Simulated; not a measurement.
# Phonons of ScAg under compression and expansion

ScAg (space group Pm3̄m, No. 221), with a = 3.382 Å. Phonons computed with PBEsol in the unnamed code at this volume V and at 0.97 and 1.03 V.

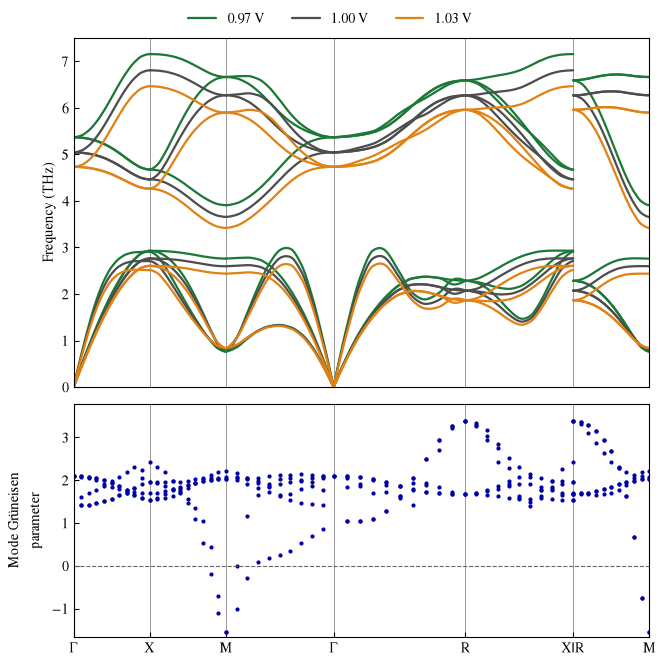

From 97 to 103 % of the volume the highest frequency goes from 7.16 THz to 6.47 THz. Not every branch softens on expansion: branch 1 between M and Γ, about 20 % of the way from M hardens. The lower panel gives the mode Grüneisen parameters, −d ln ω / d ln V, one dot for each branch and wavevector. Their median on this path is 1.88. The lowest, −1.6, is negative: that mode hardens when the crystal expands.

Wall times in the study that this comes from, which may hold more runs than are used here (unnamed code, PBEsol, ScAg, 2 atoms, cutoff 420 eV), all on 4 threads of Arm Neoverse V2, shared host:

| run | k-mesh | q-mesh | runs | wall time |
| --- | --- | --- | --- | --- |
| SCF | 6×6×6 | – | 1 | 0.43 s |
| cell relaxation | 12×12×12 | – | 2 | 3.2 to 4 s each |
| DFPT phonons | 12×12×12 | – | 1 | 8.6 s |
| DFPT phonons | 12×12×12 | 4×4×4 | 3 | 4.1 to 4.2 min each |
| SCF | 12×12×12 | – | 2 | 0.86 to 1.1 s each |
